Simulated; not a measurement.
Run report: Ba$_{2}$ZnWO$_{6}$, single-point calculation

The run: single-point calculation of Ba$_{2}$ZnWO$_{6}$ (10 atoms in the cell). Method and program: DFT PBE+U, scalar-relativistic, plane waves, PAW, Ueff = 6.2 eV on W d, no spin polarisation.

The structure derives from an entry of the Crystallography Open Database. Figures and captions count atoms from 1; the log counts them from 0 in places.

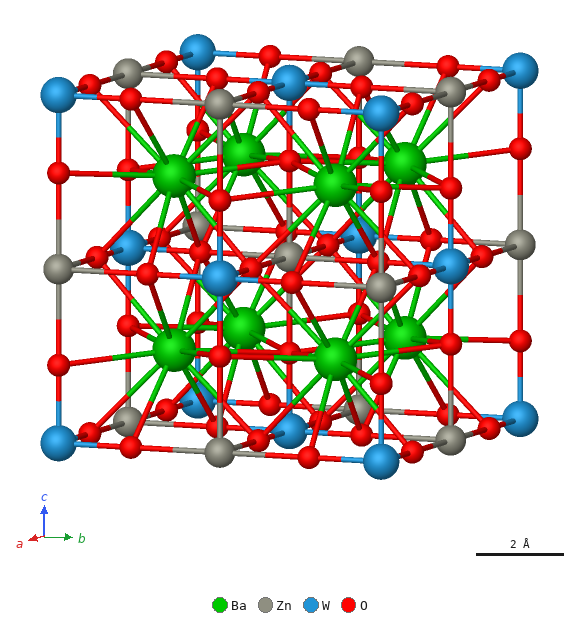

Fig. 1: The input geometry (ball-and-stick view of the cell 4 times as large as that of the calculation, set on its symmetry axes, seen slightly off an axis). An atom can appear more than once, as a periodic image.

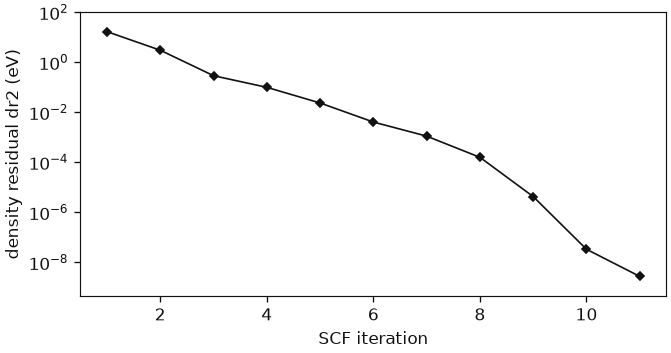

Fig. 2: Convergence of the self-consistent field: density residual dr2 against the SCF iteration. The residual falls at every step.

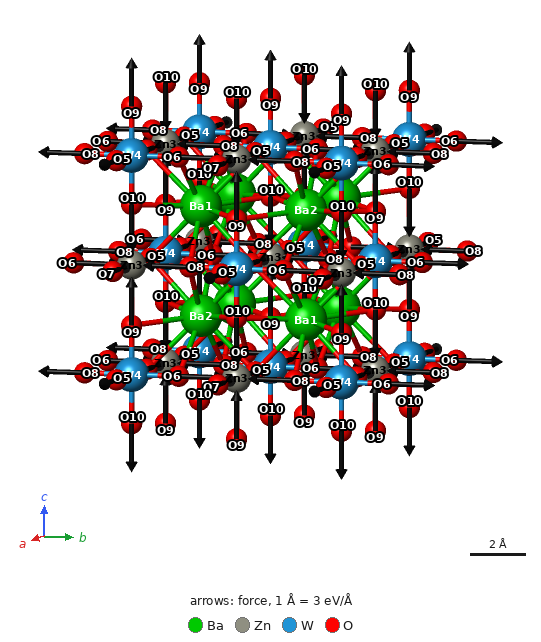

Fig. 3: Forces on the atoms as black arrows (ball-and-stick view of the cell 4 times as large as that of the calculation, set on its symmetry axes, seen slightly off an axis; bonded neighbours outside the cell are drawn too; atoms are numbered from 1 in the order of the input). The largest act on all 6 O atoms (5.43 eV/Å). The geometry is not a stationary point of this energy.

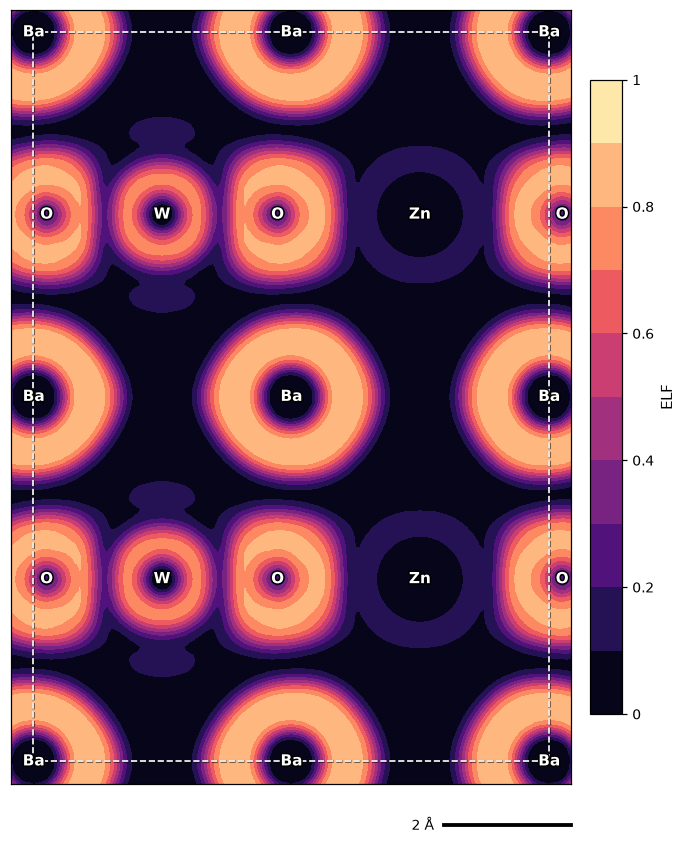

Fig. 4: ELF on the (101) plane of the conventional cell. The section cuts through Ba, Zn, W and O sites. W–O (1.82 Å): the ELF peaks at about 0.80 in the valence shell of O, 0.5 Å from its nucleus, and drops to about 0.25 between the two atoms. Zn–O (2.24 Å): the ELF peaks at about 0.85 in the valence shell of O, 0.6 Å from its nucleus, and drops to about 0.10 between the two atoms (a largely ionic contact). Ba–O (2.88 Å): the ELF is about 0.10 at the midpoint (two separate closed shells). The strong features right at Ba and W lie inside the PAW spheres (semicore, d or f shells) and say nothing about bonding. Core electrons are frozen (PAW), so the fields are smoothed inside the atomic spheres.

The input and output of the run follow.

The input
```yaml
crystal:
  lattice:
    - [0.0, 4.059, 4.059]
    - [4.059, 0.0, 4.059]
    - [4.059, 4.059, 0.0]
  atoms:
    - { symbol: Ba, position: [0.25, 0.25, 0.25] }
    - { symbol: Ba, position: [0.75, 0.75, 0.75] }
    - { symbol: Zn, position: [0.5, 0.5, 0.5] }
    - { symbol: W, position: [0.0, 0.0, 0.0] }
    - { symbol: O, position: [0.776, 0.224, 0.224] }
    - { symbol: O, position: [0.224, 0.776, 0.224] }
    - { symbol: O, position: [0.224, 0.776, 0.776] }
    - { symbol: O, position: [0.776, 0.224, 0.776] }
    - { symbol: O, position: [0.224, 0.224, 0.776] }
    - { symbol: O, position: [0.776, 0.776, 0.224] }
basis:
  ecutwfc: 420
  fft_grid_basis: typed
kpoints:
  mp_grid: { grid: [6, 6, 6] }
hamiltonian:
  xc: pbe
  hubbard: { sites: [{ species: W, l: d, u_eff: 6.2 }] }
  pseudopotentials: { kind: paw }
scf:
  occupations: { method: gaussian, width: 0.05 }
output:
  forces: true
  stress: true
  eigenvalues: true
  bader: true
  write_density: true
  volumetric_format: npy
  elf: true
```

Run as:
```bash
dft run input.yaml --threads 2 --pin off --max-ram 4096MiB --backend cpu --events-out ev --progress --plain --runs-dir out
```

What the program printed
```
Ba: projections on atomic orbitals take those of the free atom [Kr 4d10] 5s2 5p6 6s2, of charge +0.00 (hamiltonian.pseudopotentials.projection_atoms); the dataset's partial waves leave at most 9.7e-6 of an orbital's norm unspanned inside its sphere
Zn: projections on atomic orbitals take those of the free atom [Ar] 3d10 4s2, of charge +0.00 (hamiltonian.pseudopotentials.projection_atoms); the dataset's partial waves leave at most 6.8e-7 of an orbital's norm unspanned inside its sphere
W: projections on atomic orbitals take those of the free atom [Kr 4d10 4f14] 5s2 5p6 5d4 6s2, of charge +0.00 (hamiltonian.pseudopotentials.projection_atoms); the dataset's partial waves leave at most 6.5e-5 of an orbital's norm unspanned inside its sphere
O: projections on atomic orbitals take those of the free atom [He] 2s2 2p4, of charge +0.00 (hamiltonian.pseudopotentials.projection_atoms); the dataset's partial waves leave at most 1.9e-8 of an orbital's norm unspanned inside its sphere
Engine: dft, aarch64-unknown-linux-gnu
Pseudopotentials: kind: paw
Pseudopotential: Ba, paw, valence charge 10, recommended cutoff 420 eV (normal), Ba.paw
Pseudopotential: Zn, paw, valence charge 12, recommended cutoff 420 eV (normal), Zn.paw
Pseudopotential: W, paw, valence charge 14, recommended cutoff 420 eV (normal), W.paw
Pseudopotential: O, paw, valence charge 6, recommended cutoff 420 eV (normal), O.paw
Functional definition: PBE
  parameter kappa = 0.804
  parameter beta = 0.06672455060314922
  exchange = pbe_x(kappa = kappa, mu = beta*pi^2/3)
  correlation = pbe_c(beta = beta)
Crystal: 10 atoms, lattice volume = 133.748 Å³
Basis set: ecut = 420 eV, 2685 PW (Γ), exchange–correlation on 80×80×80 points (8 copies of the dense FFT grid, shifted against one another)
Bands: 51, of which v1, the nominal top of the filled ones, is band 41 counted from 1 (40 counted from 0)
Symmetry: 48 space group operations
Space group: Fm-3m (ITA 225), of the structure as read, at distance tolerance 5.1e-5 Å
k-points: 16 of 216
Non-local potential: Ba, projectors of the file, l = 0: 3, l = 1: 2, l = 2: 2, l = 3: 2
Non-local potential: Zn, projectors of the file, l = 0: 2, l = 1: 2, l = 2: 3, l = 3: 1
Non-local potential: W, projectors of the file, l = 0: 3, l = 1: 2, l = 2: 2, l = 3: 1
Non-local potential: O, projectors of the file, l = 0: 2, l = 1: 2, l = 2: 1
PAW form: soft (Blöchl's): semilocal exchange-correlation on the pseudo side does not see the compensation charge
PAW one-centre angular grid: Ba, 194 points (default); XC on 64 Gauss nodes
PAW one-centre angular grid: Zn, 590 points (default); XC on 64 Gauss nodes
PAW one-centre angular grid: W, 590 points (default); XC on 64 Gauss nodes
PAW one-centre angular grid: O, 110 points (default); XC on 64 Gauss nodes
Initial density: superposition of atomic densities (chi_scale 0.1, normalization cell, long waves of neutral atoms under a Hubbard term (reshape's long-wave potential 0.01 eV rms, cloud 2.81 Å wide))
Initial wavefunctions: pseudopotential atomic-orbital guess
Functional: x = pbe(κ = 0.804, μ = 0.2195149727645171), c = pbe(β = 0.06672455060314922)
SCF iter   1: F=—  HF=-29013.228655 eV  |F-HF|=—  |Δ(HF+E_count)|=         —  Δρ=8.59e-2  dr2=1.67e1  ethr=3.10e-3  ⟨swp⟩=11.5  Hψ=4398  notcnv=0  defer=1
preconditioner: auto → Resta (q_TF=auto, 2.515 Å⁻¹)  ε∞=4.8  [insulator: Δε(μ)=3.732 eV  Ē_g=14.143 eV  σ=0.050 eV  W_gap=1.00  n_scr=26 (ndim 8)  ℏωp=27.6 eV  f_vac=0.000  D(μ)=0.00/eV (n_scr^D=0)  ε∞_Penn≈4.8]
SCF iter   2: F=—  HF=-29008.942379 eV  |F-HF|=—  |Δ(HF+E_count)|=    4.29e0  Δρ=3.74e-2  dr2=3.02e0  ethr=3.10e-3  ⟨swp⟩=5.1  Hψ=2135  notcnv=0  defer=61
SCF iter   3: F=—  HF=-29008.173399 eV  |F-HF|=—  |Δ(HF+E_count)|=   7.69e-1  Δρ=1.63e-2  dr2=2.89e-1  ethr=3.10e-3  ⟨swp⟩=4.7  Hψ=1836  notcnv=0  defer=70
SCF iter   4: F=—  HF=-29008.116329 eV  |F-HF|=—  |Δ(HF+E_count)|=   5.71e-2  Δρ=7.11e-3  dr2=9.91e-2  ethr=3.53e-4  ⟨swp⟩=3.1  Hψ=1300  notcnv=0  defer=71
SCF iter   5: F=—  HF=-29008.102806 eV  |F-HF|=—  |Δ(HF+E_count)|=   1.35e-2  Δρ=4.41e-3  dr2=2.35e-2  ethr=1.21e-4  ⟨swp⟩=3.0  Hψ=1625  notcnv=0  defer=71
SCF iter   6: F=—  HF=-29008.099937 eV  |F-HF|=—  |Δ(HF+E_count)|=   2.87e-3  Δρ=1.35e-3  dr2=4.06e-3  ethr=2.87e-5  ⟨swp⟩=2.5  Hψ=1338  notcnv=0  defer=71
SCF iter   7: F=—  HF=-29008.099937 eV  |F-HF|=—  |Δ(HF+E_count)|=   7.06e-7  Δρ=6.96e-4  dr2=1.11e-3  ethr=4.95e-6  ⟨swp⟩=2.6  Hψ=1473  notcnv=0  defer=71
SCF iter   8: F=—  HF=-29008.099776 eV  |F-HF|=—  |Δ(HF+E_count)|=   1.62e-4  Δρ=2.57e-4  dr2=1.58e-4  ethr=1.35e-6  ⟨swp⟩=2.0  Hψ=951  notcnv=0  defer=71
SCF iter   9: F=—  HF=-29008.099752 eV  |F-HF|=—  |Δ(HF+E_count)|=   2.42e-5  Δρ=4.35e-5  dr2=4.25e-6  ethr=1.92e-7  ⟨swp⟩=2.1  Hψ=1252  notcnv=0  defer=71
SCF iter  10: F=—  HF=-29008.099748 eV  |F-HF|=—  |Δ(HF+E_count)|=   3.43e-6  Δρ=5.14e-6  dr2=3.33e-8  ethr=1.22e-10  ⟨swp⟩=15.9  Hψ=6127  notcnv=0
SCF iter  11: F=-29008.099748 eV  HF=-29008.099748 eV  |F-HF|=1.30e-9  |Δ(HF+E_count)|=   2.21e-8  Δρ=1.14e-6  dr2=2.74e-9  ethr=4.06e-11  ⟨swp⟩=3.0  Hψ=2863  notcnv=0
SCF 1 converged in 11 iterations: F = -29008.099748 eV  dr2 = 2.74e-9
  greatest PAW one-centre occupation: 1.000 electrons in one spin orbital (limit 2), on the W atom at site 3 (counted from 0), in its partial waves of l = 0
SCF converged after 11 iterations
Free energy (F): -29008.099748 eV
Harris-Foulkes:  -29008.099748 eV  (|F-HF|=1.30e-9)
Internal energy: -29008.099748 eV  (E = F + TS)
E sigma→0 (E₀):  -29008.099748 eV
Fermi energy:    12.160269 eV
--- Per-component energies (eV) ---
  E_band       = -95.788540
  E_kinetic    = 1992.146464
  E_local      = -5473.768615  (includes V_loc(G=0)·N_el)
  E_nonlocal   = 1021.962302
  E_hartree    = 2159.219311
  E_xc         = -1190.318712
  E_vxc        = -1136.623646  (∫ρ·V_xc dr)
  E_hubbard    = 7.231752  (on-site DFT+U / exact-exchange correction)
  E_vhub       = 2.924953  (the Hubbard potential's part of the band-sum identity)
  E_paw        = -21798.851735  (= ΣΔE_a)
  E_vpaw       = -820.881589  (= ΣTr[D̂ρ^β])
  E_aug_tail   = 0.014608  (compensation charges beyond the density's cutoff)
  E_ewald      = -5725.735122
  E_smearing   = -0.000000  (= −TS)
  E_closure    = 0.000000  (closes the sum)
  Σ components = -29008.099748   (vs F -29008.099748, Δ=0.00e0)
--- Forces (eV/Å), atoms counted from 1 ---
  atom   1  Ba    -0.00000000    -0.00000000    -0.00000000
  atom   2  Ba     0.00000000    -0.00000000     0.00000000
  atom   3  Zn     0.00000000    -0.00000000    -0.00000000
  atom   4  W      0.00000000    -0.00000000     0.00000000
  atom   5  O      5.42549866    -0.00000000     0.00000000
  atom   6  O      0.00000000     5.42549866     0.00000000
  atom   7  O     -5.42549866     0.00000000    -0.00000000
  atom   8  O     -0.00000000    -5.42549866    -0.00000000
  atom   9  O      0.00000000     0.00000000     5.42549866
  atom  10  O      0.00000000     0.00000000    -5.42549866
  max |Σ_I F_I| component: 1.77e-15 eV/Å
--- Stress (GPa, compression-positive) ---
       20.204585      -0.000000      -0.000000
        0.000000      20.204585      -0.000000
        0.000000       0.000000      20.204585
  P = ⅓ Tr σ = 20.2046 GPa (202.046 kbar)
--- Band table (eV; the first three rows and the last of 16) ---
  k-point 0: bands = ["-63.9796", "-28.4938", "-28.4938", "-28.4938", "-14.8508", "-14.6350", "-7.3933", "-6.6547", "-6.6547", "-5.7056", "-5.7056", "-5.7056", "-0.6324", "-0.6324", "-0.6324", "0.0018", "0.0018", "0.0018", "4.5758", "4.5895", "4.5895", "5.4723", "5.4723", "5.4723", "6.6771", "6.6771", "6.6771", "7.0994", "7.0994", "7.7759", "7.7759", "7.7759", "8.9310", "8.9310", "8.9310", "9.6389", "9.6389", "9.6389", "10.1955", "10.1955", "10.1955", "14.7139", "14.8575", "14.8575", "14.8575", "15.1690", "15.1690", "16.5530", "16.5530", "16.5530", "18.5133"]
  k-point 1: bands = ["-63.9796", "-28.4939", "-28.4938", "-28.4938", "-14.8318", "-14.6447", "-7.4135", "-6.6727", "-6.6727", "-5.7964", "-5.6964", "-5.6964", "-0.5545", "-0.5545", "-0.4346", "-0.0029", "-0.0029", "0.0899", "4.6737", "4.6737", "4.7947", "5.4376", "5.4715", "5.4715", "6.4766", "6.5700", "6.5700", "6.6131", "6.6131", "7.4833", "8.1600", "8.1600", "8.8441", "8.8441", "8.9805", "9.2883", "9.6561", "9.6561", "10.1257", "10.1257", "10.1322", "14.8245", "14.8804", "14.8804", "15.0709", "15.5453", "15.5453", "16.7605", "16.7732", "16.7732", "18.5011"]
  k-point 2: bands = ["-63.9796", "-28.4941", "-28.4938", "-28.4938", "-14.7832", "-14.6747", "-7.4522", "-6.7073", "-6.7073", "-5.9686", "-5.6793", "-5.6793", "-0.3716", "-0.3716", "-0.0350", "-0.0350", "-0.0057", "0.2648", "4.9236", "4.9236", "5.2584", "5.4372", "5.4718", "5.4718", "5.9300", "5.9300", "6.0417", "6.3559", "6.3559", "6.9180", "8.4525", "8.4525", "8.5660", "8.7578", "8.7578", "9.0998", "9.7080", "9.7080", "9.9850", "10.0279", "10.0279", "14.7908", "14.8663", "14.8663", "15.6419", "16.4914", "16.4914", "17.2633", "17.2633", "17.4396", "18.4933"]
  k-point 15: bands = ["-63.9796", "-28.4941", "-28.4939", "-28.4939", "-14.7349", "-14.6993", "-7.5337", "-6.8853", "-6.6725", "-5.8426", "-5.8076", "-5.7079", "-0.0208", "-0.0080", "0.0720", "0.1090", "0.1637", "0.2677", "4.3354", "4.7038", "5.0483", "5.1746", "5.4330", "5.4577", "5.8619", "5.8667", "6.0803", "6.1092", "7.5718", "7.6043", "7.9966", "8.0647", "8.4265", "8.5696", "8.8652", "8.9333", "9.0766", "9.3758", "9.5305", "9.7387", "10.0222", "14.4429", "14.5588", "15.0905", "15.5917", "17.3061", "17.7771", "17.9356", "18.0653", "18.2530", "18.7507"]
Occupation matrices written to [file]
--- Bader charges: 10 sites ---
  site symbol  charge [e]  shift [e]
     0     Ba      1.5657     0.0000
     1     Ba      1.5657     0.0000
     2     Zn      1.2775     0.0017
     3      W      3.2211     0.0138
     4      O     -1.2716     0.0026
     5      O     -1.2717     0.0026
     6      O     -1.2717     0.0026
     7      O     -1.2717     0.0026
     8      O     -1.2716     0.0026
     9      O     -1.2717     0.0026
  estimated error of the sums over rays = 8.7e-4 e
```

Summary

| quantity | value |
| --- | --- |
| outcome | converged |
| space group (tolerance 0.01 Å) | Fm-3m (225) |
| electrons treated | 82 |
| free energy | −29008.0997 eV |
| Fermi energy | 12.160 eV |
| gap on the k-point mesh | 3.93 eV |
| pressure | 20.20 GPa |
| largest force (length of the vector) | 5.425 eV/Å |
| hardware | 2 threads of Arm Neoverse N1, 98 GiB of memory available, shared host |
| wall time | 71 s (CPU time 2.3 min) |
| peak memory | 0.56 GiB |

Notes

Spin–orbit coupling is left out, which matters for W. The cell is under a pressure of 20 GPa at this level, so it is not at its equilibrium volume.
